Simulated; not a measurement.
System: VCl2O (model structure).

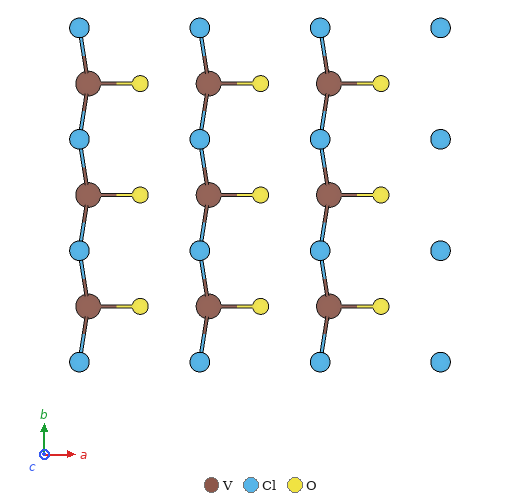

The structure (vanadium brown, chlorine blue, oxygen yellow). Bonds to atoms that aren't drawn are left out. 3×3×1 cells are drawn. Some periodic images of atoms are drawn too.

The cell holds 4 atoms: 1 V, 2 Cl and 1 O. Its edges and angles: a = 3.779 Å, b = 3.498 Å, c = 18.280 Å, α = 90.0°, β = 90.0°, γ = 90.0°. All F replaced by Cl in a single layer of VOF2. Vacuum lies along c.

```xyz
4
Lattice="3.7793 0.0000 0.0000 0.0000 3.4978 0.0000 0.0000 0.0000 18.2800" Properties=species:S:1:pos:R:3
V     0.2567    1.7491    9.1400
Cl   -0.0188    0.0003    7.4976
Cl   -0.0188    0.0003   10.7824
O     1.8910    1.7491    9.1400
```

Level of theory: DFT, PBEsol+U, plane-wave PAW, default files, scalar-relativistic, independent-particle optical response without local fields. Run with response mesh 12×14×1, line width 0.15 eV, cutoff 420 eV, Gaussian occupations, smearing width 0.02 eV, geometry relaxed, collinear spin, starting moments 2 0 0 0 μB. The run is spin-polarised. Values taken over the cell's volume include its vacuum. Excitons and phonon-assisted transitions are missing, and so are local fields.

Q: Predict the absorbance of the free sheet against photon energy.

Light drives vertical transitions, so the absorption sets in only above the least direct gap, 2.29 eV, apart from the broadening. Distinct peaks of the absorbance of the free sheet (E ∥ x) stand at 2.95, 3.90, 5.50 and 6.05 eV; the one at 3.9 eV is strongest. It passes 3 % of its top at 2.45 eV.

The absorbance of the free sheet has structure finer than the step of the table below, so its rows give means over 1 eV, whole bins alone (the curve runs from 0 to 10 eV). Peaks (eV: height): E ∥ x 3.0: 5.26, 3.9: 8.86, 5.5: 8.22, 6.0: 8.28; E ∥ y 4.5: 14.5, 5.0: 12.7, 9.5: 4.36.

Absorbance of the free sheet against photon energy; means over each step:

| photon energy (eV) | E ∥ x (%) | E ∥ y (%) |
| --- | --- | --- |
| 1 | 0 | 0 |
| 2 | 0.0618 | 0.266 |
| 3 | 3.79 | 1.65 |
| 4 | 7.87 | 5.45 |
| 5 | 6.86 | 10.2 |
| 6 | 7.73 | 6.54 |
| 7 | 5.35 | 5.00 |
| 8 | 3.42 | 2.49 |
| 9 | 2.93 | 2.37 |

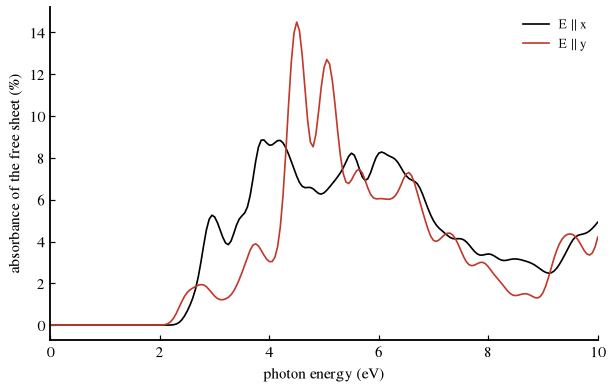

Absorbance of the free sheet, plotted against photon energy.

Cost of the run (SCF and optical response, PBEsol+U, spin-polarised, VCl2O, 4 atoms, k-mesh 7×8×1, cutoff 420 eV, dense mesh 12×14×1): 72 s of wall time on 4 threads of Intel Xeon Platinum 8488C (Sapphire Rapids), shared host.

[Logs are printed without paths, hosts, clocks, repeated set-up lines and the standing remarks that a program may print on its own settings, such as how far it seeks lower states.]

[Hosts, paths, dates, database ids (printed as entryN), source tags and the programs' standing remarks are cut or masked in the printed files.]
